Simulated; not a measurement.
# KCl (Sylvite, Fm-3m): from the cell to its phonons

Task: relax KCl (Sylvite, Fm-3m), then find its harmonic phonons.

Method: DFT PBE, scalar-relativistic, plane waves, PAW.

## 1. Starting point

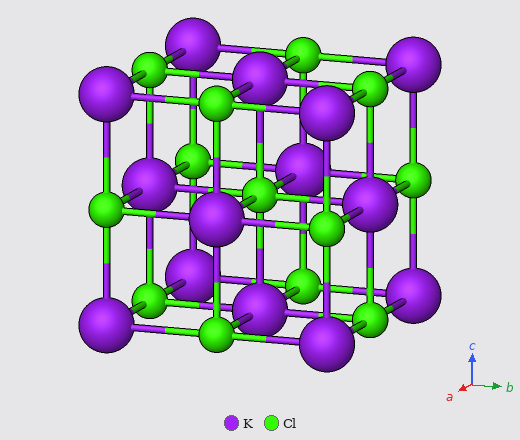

Start, viewed slightly off an axis; potassium purple, chlorine green. This picture shows the conventional cell, with its axes. Some periodic images of atoms are drawn too.

## 2. Bringing the structure to rest

Harmonic phonons are second derivatives at a point where the forces vanish, and they are wanted at zero stress, so atoms and cell are relaxed first.

The input, input.yaml:

```yaml
crystal:
  lattice:
    - [0.0, 3.14647, 3.14647]
    - [3.14647, 0.0, 3.14647]
    - [3.14647, 3.14647, 0.0]
  atoms:
    - { symbol: K, position: [0.0, 0.0, 0.0] }
    - { symbol: Cl, position: [0.5, 0.5, 0.5] }
kpoints:
  mp_grid: { grid: [6, 6, 6] }
hamiltonian:
  xc: pbe
scf:
  occupations: { method: gaussian, width: 0.02 }
output:
  forces: true
  stress: true
  eigenvalues: true
relax:
  adjacent_minimum: "off"
  f_tol: 0.005
  max_steps: 80
  cell: { stress_tol: 0.05 }
```

Command:

```console
$ dft run input.yaml --threads 4 --pin off --max-ram 7168MiB --backend cpu --events-out ev --progress --plain --runs-dir out
```

Numbers of over 12 decimals in the logs are rounded to 6 here.

Log:

```text
Engine: dft, aarch64-unknown-linux-gnu
Pseudopotentials: kind: paw
Pseudopotential: K, paw, valence charge 9, recommended cutoff 420 eV (normal), K.paw
Pseudopotential: Cl, paw, valence charge 7, recommended cutoff 420 eV (normal), Cl.paw
Functional definition: PBE
  parameter kappa = 0.804
  parameter beta = 0.066725
  exchange = pbe_x(kappa = kappa, mu = beta*pi^2/3)
  correlation = pbe_c(beta = beta)
Crystal: 2 atoms, lattice volume = 62.302 Å³
Basis set: ecut = 420 eV, 1243 PW (Γ), exchange–correlation on 60×60×60 points (8 copies of the dense FFT grid, shifted against one another)
Bands: 12, of which v1, the nominal top of the filled ones, is band 8 counted from 1 (7 counted from 0)
Symmetry: 48 space group operations
Space group: Fm-3m (ITA 225), of the structure as read, at distance tolerance 4.0e-5 Å
k-points: 16 of 216
Non-local potential: K, projectors of the file, l = 0: 3, l = 1: 2, l = 2: 2
Non-local potential: Cl, projectors of the file, l = 0: 2, l = 1: 2, l = 2: 2
PAW form: soft (Blöchl's): semilocal exchange-correlation on the pseudo side does not see the compensation charge
PAW one-centre angular grid: K, 110 points (default); XC on 64 Gauss nodes
PAW one-centre angular grid: Cl, 110 points (default); XC on 64 Gauss nodes
Initial density: superposition of atomic densities (neutral atoms: chi_scale 0, normalization atom), corrected by the library's trained network
Initial wavefunctions: pseudopotential atomic-orbital guess
Functional: x = pbe(κ = 0.804, μ = 0.219515), c = pbe(β = 0.066725)
SCF iter   1: F=—  HF=-2621.220307 eV  |F-HF|=—  |Δ(HF+E_count)|=         —  Δρ=2.42e-4  dr2=2.52e-5  ethr=1.77e-3  ⟨swp⟩=6.1  Hψ=1227  notcnv=0
preconditioner: auto → none  [insulator: Δε(μ)=5.182 eV  Ē_g=15.282 eV  σ=0.020 eV  W_gap=1.00  n_scr=14 (ndim 8)  ℏωp=17.6 eV  f_vac=0.081  D(μ)=0.00/eV (n_scr^D=0)  ε∞_Penn≈2.3]
SCF iter   2: F=—  HF=-2621.220093 eV  |F-HF|=—  |Δ(HF+E_count)|=   2.14e-4  Δρ=3.24e-4  dr2=9.92e-5  ethr=1.57e-7  ⟨swp⟩=3.4  Hψ=557  notcnv=0
SCF iter   3: F=—  HF=-2621.220072 eV  |F-HF|=—  |Δ(HF+E_count)|=   2.14e-5  Δρ=1.88e-4  dr2=3.22e-5  ethr=1.57e-7  ⟨swp⟩=2.0  Hψ=248  notcnv=0
SCF iter   4: F=—  HF=-2621.220064 eV  |F-HF|=—  |Δ(HF+E_count)|=   7.81e-6  Δρ=3.52e-5  dr2=4.45e-7  ethr=1.57e-7  ⟨swp⟩=2.0  Hψ=292  notcnv=0
SCF iter   5: F=—  HF=-2621.220066 eV  |F-HF|=—  |Δ(HF+E_count)|=   2.34e-6  Δρ=6.36e-5  dr2=3.53e-6  ethr=2.78e-9  ⟨swp⟩=2.6  Hψ=362  notcnv=0
SCF iter   6: F=—  HF=-2621.220065 eV  |F-HF|=—  |Δ(HF+E_count)|=   9.93e-7  Δρ=2.93e-5  dr2=7.27e-7  ethr=2.78e-9  ⟨swp⟩=2.0  Hψ=304  notcnv=0
SCF iter   7: F=-2621.220065 eV  HF=-2621.220065 eV  |F-HF|=3.48e-8  |Δ(HF+E_count)|=   2.39e-7  Δρ=7.04e-6  dr2=4.30e-8  ethr=6.25e-10  ⟨swp⟩=3.0  Hψ=735  notcnv=0
SCF 1 converged in 7 iterations: F = -2621.220065 eV  dr2 = 4.30e-8
  greatest PAW one-centre occupation: 0.987 electrons in one spin orbital (limit 2), on the K atom at site 0 (counted from 0), in its partial waves of l = 0
relax step   1: F+E_penalty+E_count = -2621.22006522 eV  Δ(F+E_penalty+E_count) = +0.000e0 eV  max|allowed force component| = 4.194e-29 eV/Å  Δτ_max = 0.0000 Å  P = +0.755 GPa  Ω = 62.302 Å³  (7 SCF iters, dr2 threshold 1.00e-7 eV, accepted)
Crystal: 2 atoms, lattice volume = 63.681 Å³
Initial density: handed on by an earlier stage of this run
Initial wavefunctions: those handed on with the density
iter 1 solved again at ethr=2.95e-6 eV; its pass at ethr=3.10e-3 eV (dr2=4.72e-4 eV) is discarded
SCF iter   1: F=—  HF=-2621.224919 eV  |F-HF|=—  |Δ(HF+E_count)|=         —  Δρ=5.71e-4  dr2=4.86e-4  ethr=2.95e-6  ⟨swp⟩=1.0  Hψ=1413  notcnv=0
preconditioner: auto → none  [insulator: Δε(μ)=5.142 eV  Ē_g=15.242 eV  σ=0.020 eV  W_gap=1.00  n_scr=14 (ndim 8)  ℏωp=17.4 eV  f_vac=0.103  D(μ)=0.00/eV (n_scr^D=0)  ε∞_Penn≈2.3]
SCF iter   2: F=—  HF=-2621.224735 eV  |F-HF|=—  |Δ(HF+E_count)|=   1.84e-4  Δρ=2.78e-4  dr2=4.74e-5  ethr=2.95e-6  ⟨swp⟩=2.0  Hψ=351  notcnv=0
SCF iter   3: F=—  HF=-2621.224737 eV  |F-HF|=—  |Δ(HF+E_count)|=   2.36e-6  Δρ=1.08e-4  dr2=6.97e-6  ethr=2.96e-7  ⟨swp⟩=2.0  Hψ=240  notcnv=0
SCF iter   4: F=—  HF=-2621.224741 eV  |F-HF|=—  |Δ(HF+E_count)|=   3.47e-6  Δρ=1.64e-5  dr2=2.10e-7  ethr=4.36e-8  ⟨swp⟩=2.9  Hψ=324  notcnv=0
SCF iter   5: F=-2621.224741 eV  HF=-2621.224741 eV  |F-HF|=2.55e-8  |Δ(HF+E_count)|=   3.00e-7  Δρ=4.50e-6  dr2=9.87e-9  ethr=1.25e-9  ⟨swp⟩=5.0  Hψ=885  notcnv=0
SCF 2 converged in 5 iterations: F = -2621.224741 eV  dr2 = 9.87e-9
relax step   2: F+E_penalty+E_count = -2621.22474102 eV  Δ(F+E_penalty+E_count) = -4.676e-3 eV  max|allowed force component| = 7.494e-30 eV/Å  Δτ_max = 0.0000 Å  P = +0.343 GPa  Ω = 63.681 Å³  energy of the carried Pulay correction = -1.094e-5 eV  (5 SCF iters, dr2 threshold 2.00e-7 eV, accepted)
Crystal: 2 atoms, lattice volume = 64.874 Å³
iter 1 solved again at ethr=2.22e-6 eV; its pass at ethr=3.10e-3 eV (dr2=3.55e-4 eV) is discarded
SCF iter   1: F=—  HF=-2621.226202 eV  |F-HF|=—  |Δ(HF+E_count)|=         —  Δρ=4.84e-4  dr2=3.58e-4  ethr=2.22e-6  ⟨swp⟩=2.1  Hψ=1402  notcnv=0
preconditioner: auto → none  [insulator: Δε(μ)=5.076 eV  Ē_g=15.200 eV  σ=0.020 eV  W_gap=1.00  n_scr=14 (ndim 8)  ℏωp=17.2 eV  f_vac=0.107  D(μ)=0.00/eV (n_scr^D=0)  ε∞_Penn≈2.3]
SCF iter   2: F=—  HF=-2621.226070 eV  |F-HF|=—  |Δ(HF+E_count)|=   1.32e-4  Δρ=2.36e-4  dr2=3.54e-5  ethr=2.22e-6  ⟨swp⟩=2.1  Hψ=350  notcnv=0
SCF iter   3: F=—  HF=-2621.226075 eV  |F-HF|=—  |Δ(HF+E_count)|=   4.72e-6  Δρ=9.20e-5  dr2=5.24e-6  ethr=2.21e-7  ⟨swp⟩=2.0  Hψ=240  notcnv=0
SCF iter   4: F=—  HF=-2621.226077 eV  |F-HF|=—  |Δ(HF+E_count)|=   2.69e-6  Δρ=2.53e-5  dr2=5.93e-7  ethr=3.27e-8  ⟨swp⟩=2.4  Hψ=267  notcnv=0
SCF iter   5: F=-2621.226078 eV  HF=-2621.226078 eV  |F-HF|=3.61e-8  |Δ(HF+E_count)|=   3.83e-7  Δρ=4.34e-6  dr2=1.55e-8  ethr=1.25e-9  ⟨swp⟩=5.1  Hψ=947  notcnv=0
SCF 3 converged in 5 iterations: F = -2621.226078 eV  dr2 = 1.55e-8
relax step   3: F+E_penalty+E_count = -2621.22607767 eV  Δ(F+E_penalty+E_count) = -1.337e-3 eV  max|allowed force component| = 1.709e-29 eV/Å  Δτ_max = 0.0000 Å  P = +0.025 GPa  Ω = 64.874 Å³  energy of the carried Pulay correction = -2.021e-5 eV  (5 SCF iters, dr2 threshold 2.00e-7 eV, accepted)
Basis set: ecut = 420 eV, 1243 PW (Γ), exchange–correlation on 64×64×64 points (8 copies of the dense FFT grid, shifted against one another)
Initial wavefunctions: pseudopotential atomic-orbital guess (no wavefunctions were taken with the density)
iter 1 solved again at ethr=6.18e-7 eV; its pass at ethr=3.10e-3 eV (dr2=9.89e-5 eV) is discarded
SCF iter   1: F=—  HF=-2621.226086 eV  |F-HF|=—  |Δ(HF+E_count)|=         —  Δρ=2.04e-5  dr2=3.25e-8  ethr=6.18e-7  ⟨swp⟩=3.0  Hψ=1699  notcnv=0
eigensolver tolerance schedule: the retry pair's looser diagonalisation over-reported the residual by 3038.45 of it (diagonalisation noise at 1.54 of the residual, at the tolerance the schedule requests for it); recorded, not acted on — ethr = c·dr2/N_el stays at c = 1.0e-1
preconditioner: auto → none  [insulator: Δε(μ)=5.052 eV  Ē_g=15.196 eV  σ=0.020 eV  W_gap=1.00  n_scr=14 (ndim 8)  ℏωp=17.2 eV  f_vac=0.097  D(μ)=0.00/eV (n_scr^D=0)  ε∞_Penn≈2.3]
SCF iter   2: F=—  HF=-2621.226098 eV  |F-HF|=—  |Δ(HF+E_count)|=   1.21e-5  Δρ=1.04e-5  dr2=9.18e-9  ethr=2.03e-10  ⟨swp⟩=2.6  Hψ=333  notcnv=0
SCF iter   3: F=—  HF=-2621.226099 eV  |F-HF|=—  |Δ(HF+E_count)|=   1.50e-6  Δρ=1.02e-6  dr2=7.90e-10  ethr=5.73e-11  ⟨swp⟩=2.0  Hψ=304  notcnv=0
SCF iter   4: F=—  HF=-2621.226099 eV  |F-HF|=—  |Δ(HF+E_count)|=  2.73e-11  Δρ=2.80e-7  dr2=2.32e-11  ethr=4.94e-12  ⟨swp⟩=2.0  Hψ=244  notcnv=0
SCF iter   5: F=-2621.226099 eV  HF=-2621.226099 eV  |F-HF|=1.82e-11  |Δ(HF+E_count)|=  1.29e-10  Δρ=5.14e-8  dr2=1.96e-12  ethr=1.00e-12  ⟨swp⟩=5.0  Hψ=747  notcnv=0
SCF 4 converged in 5 iterations: F = -2621.226099 eV  dr2 = 1.96e-12
relax step   4: F+E_penalty+E_count = -2621.22609933 eV  Δ(F+E_penalty+E_count) = -2.166e-5 eV  max|allowed force component| = 2.630e-29 eV/Å  Δτ_max = 0.0000 Å  P = +0.025 GPa  Ω = 64.874 Å³  stress off target by 2.51e-2 GPa  SCF on the basis re-selected at this cell (its energy is not comparable with the rows above)  (5 SCF iters)
basis re-selected at this cell: Δ(F+E_penalty+E_count) = -2.166e-5 eV, ΔP = +0.000 GPa vs the last step (what re-selecting the basis moved, of the pressure what is left beyond the Pulay correction that the steps carried, after the strain that the cell walked since its last selection, with what the two solves' SCF thresholds leave and, on support functions, any second-order correction that the steps lacked; it is no measure of the basis error at this ecutwfc). The dense FFT grid was sized anew with the basis: this SCF ran on 32×32×32 points, the steps before it on 30×30×30, so part of this shift can come from that change (see relax.cell in the input reference). [rest of the remark cut]
SCF converged after 5 iterations
Free energy (F): -2621.226099 eV
Harris-Foulkes:  -2621.226099 eV  (|F-HF|=1.82e-11)
Internal energy: -2621.226099 eV  (E = F + TS)
E sigma→0 (E₀):  -2621.226099 eV
Fermi energy:    3.116913 eV
--- Per-component energies (eV) ---
  E_band       = -136.271075
  E_kinetic    = 415.809245
  E_local      = -852.601066  (includes V_loc(G=0)·N_el)
  E_nonlocal   = 41.008892
  E_hartree    = 286.567066
  E_xc         = -243.076888
  E_vxc        = -287.886715  (∫ρ·V_xc dr)
  E_paw        = -1441.149533  (= ΣΔE_a)
  E_vpaw       = -25.735680  (= ΣTr[D̂ρ^β])
  E_aug_tail   = 0.000086  (compensation charges beyond the density's cutoff)
  E_ewald      = -827.783902
  E_smearing   = -0.000000  (= −TS)
  E_closure    = -0.000000  (closes the sum)
  Σ components = -2621.226099   (vs F -2621.226099, Δ=0.00e0)
--- Forces (eV/Å), atoms counted from 1 ---
  atom   1  K      0.00000000     0.00000000     0.00000000
  atom   2  Cl    -0.00000000     0.00000000    -0.00000000
  max |Σ_I F_I| component: 4.00e-29 eV/Å
--- Stress (GPa, compression-positive) ---
        0.025075       0.000000      -0.000000
       -0.000000       0.025075      -0.000000
       -0.000000       0.000000       0.025075
  P = ⅓ Tr σ = 0.0251 GPa (0.251 kbar)
--- Band table (eV; the first three rows and the last of 16) ---
  k-point 0: bands = [... 4 lower, -10.1618, 0.5908, 0.5908, 0.5908, 5.6429, 8.9288, 8.9288, 8.9288]
  k-point 1: bands = [... 4 lower, -10.1025, 0.2981, 0.5135, 0.5135, 6.2548, 8.7527, 9.2563, 9.2563]
  k-point 2: bands = [... 4 lower, -9.9934, -0.1852, 0.3665, 0.3665, 7.4744, 8.7616, 10.1417, 10.1417]
  k-point 15: bands = [... 4 lower, -10.1114, 0.0453, 0.1981, 0.2495, 7.8245, 9.3819, 9.4592, 10.5615]
--- Relaxed structure (3 steps of the walk, 3 accepted, 1 SCFs on fresh bases) ---
  F+E_penalty+E_count = -2621.22609933 eV   max|allowed force component| = 2.630e-29 eV/Å   (the final SCF, on the basis selected at the relaxed cell)
  cell:  # Å, volume = 64.8736 Å³
    - [0, 3.189182, 3.189182]
    - [3.189182, 0, 3.189182]
    - [3.189182, 3.189182, 0]
  atoms:
    - { symbol: K, position: [0, 0, 0] }
    - { symbol: Cl, position: [0.500000, 0.500000, 0.500000] }
```

Run time: 1.4 s. Hardware: 4 threads of Arm Neoverse V1, shared host; peak memory 0.31 GiB; 4.4 s of CPU time.

The steps of the relaxation:

```csv
step,energy less that of the first step (eV),largest force component (eV/Å),pressure (GPa),volume (Å³)
1,0.0000,0.0000,0.75,62.30
2,-0.0047,0.0000,0.34,63.68
3,-0.0060,0.0000,0.02,64.87
4*,-0.0060,0.0000,0.03,64.87
```

Relaxation steps marked * repeat the geometry before them on a plane-wave basis chosen anew for their cell, so energy and pressure can jump there.

The run keeps the 48 symmetry operations that it works with, so distortions that break them were not tested.

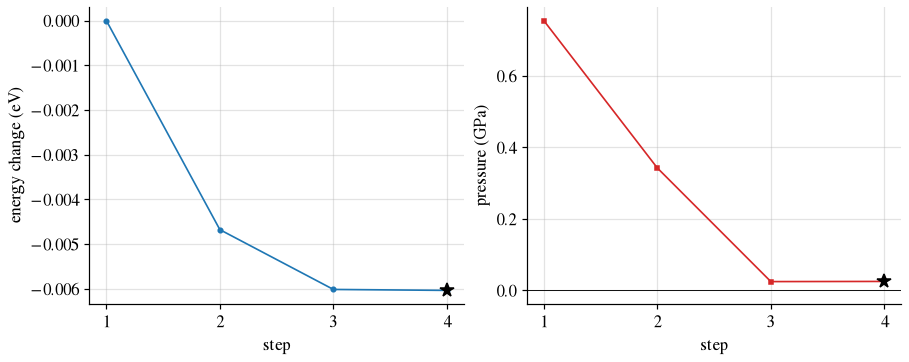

Energy and pressure along the relaxation. Stars mark steps on a basis chosen anew.

```csv
"conventional cell, symmetrised",before,after,change
a (Å),6.293,6.378,+1.4 %
b (Å),6.293,6.378,+1.4 %
c (Å),6.293,6.378,+1.4 %
volume (Å³/atom),31.15,32.44,+4.1 %
```

Final coordinates:

```cif
data_structure
_symmetry_space_group_name_H-M 'P 1'
_symmetry_Int_Tables_number 1
_cell_length_a 4.5102
_cell_length_b 4.5102
_cell_length_c 4.5102
_cell_angle_alpha 60.000
_cell_angle_beta 60.000
_cell_angle_gamma 60.000
_cell_volume 64.87
loop_
_atom_site_label
_atom_site_type_symbol
_atom_site_fract_x
_atom_site_fract_y
_atom_site_fract_z
_atom_site_occupancy
K1 K 0.00000 0.00000 0.00000 1
Cl2 Cl 0.50000 0.50000 0.50000 1
```

This step gave:

- pressure: 0.02507 GPa
- gap on the k-mesh: 5.052 eV
- volume per atom: 32.44 Å³
- direct gap on mesh: 5.052 eV

In this step the volume went from 31.15 to 32.44 Å³/atom.

## 3. Relaxing to small forces for the phonons

Phonons need a cell at rest on their own settings, so the relaxation is repeated with tight tolerances on forces and stress on the k mesh and occupations of the first response run.

The input, input.yaml:

```yaml
crystal:
  lattice:
    - [0.0, 3.1891817252, 3.1891817252]
    - [3.1891817252, 0.0, 3.1891817252]
    - [3.1891817252, 3.1891817252, 0.0]
  atoms:
    - { symbol: K, position: [0.0, 0.0, 0.0] }
    - { symbol: Cl, position: [0.5, 0.5, 0.5] }
kpoints:
  mp_grid: { grid: [8, 8, 8] }
hamiltonian:
  xc: pbe
scf:
  occupations: { method: fixed }
output:
  forces: true
  stress: true
  eigenvalues: true
relax:
  adjacent_minimum: "off"
  f_tol: 0.001
  max_steps: 60
  cell: { stress_tol: 0.01 }
```

Log:

```text
[...]
Crystal: 2 atoms, lattice volume = 64.874 Å³
Basis set: ecut = 420 eV, 1243 PW (Γ), exchange–correlation on 64×64×64 points (8 copies of the dense FFT grid, shifted against one another)
Bands: 12, of which v1, the nominal top of the filled ones, is band 8 counted from 1 (7 counted from 0)
Symmetry: 48 space group operations
[...]
k-points: 29 of 512
[...]
k-point 28: bands = [... 4 lower, -10.0944, 0.1314, 0.1314, 0.1326, 8.5443, 8.5443, 9.8280, 10.2459]
--- Relaxed structure (3 steps of the walk, 3 accepted, 1 SCFs on fresh bases) ---
[...]
cell:  # Å, volume = 64.9730 Å³
    - [0, 3.190811, 3.190811]
    - [3.190811, 0, 3.190811]
    - [3.190811, 3.190811, 0]
  atoms:
    - { symbol: K, position: [0, 0, 0] }
    - { symbol: Cl, position: [0.5, 0.5, 0.5] }
[key lines of the parts left out:]
SCF converged after 6 iterations
Free energy (F): -2621.226109 eV
Fermi energy:    0.581132 eV
P = ⅓ Tr σ = 0.0001 GPa (0.001 kbar)
```

Elapsed: 1.8 s, on 4 threads; peak memory 0.33 GiB.

Little changed from the start: no atom moved by 0.005 Å and no cell edge by 0.1 %.

Numbers from this step:

```yaml
pressure: 5.97e-5 GPa
gap_on_the_k_mesh: 5.047 eV
volume_per_atom: 32.49 Å³
direct_gap_on_mesh: 5.047 eV
```

The forces vanish by symmetry and the pressure is 0.000 GPa, within the tolerances set. The cell now holds 32.49 Å³/atom.

(Continued in part 2 of 3.)

[Logs are printed without paths, hosts, clocks, repeated set-up lines and the standing remarks that a program may print on its own settings, such as how far it seeks lower states.]

[Hosts, paths, dates, database ids (printed as entryN), source tags and the programs' standing remarks are cut or masked in the printed files.]
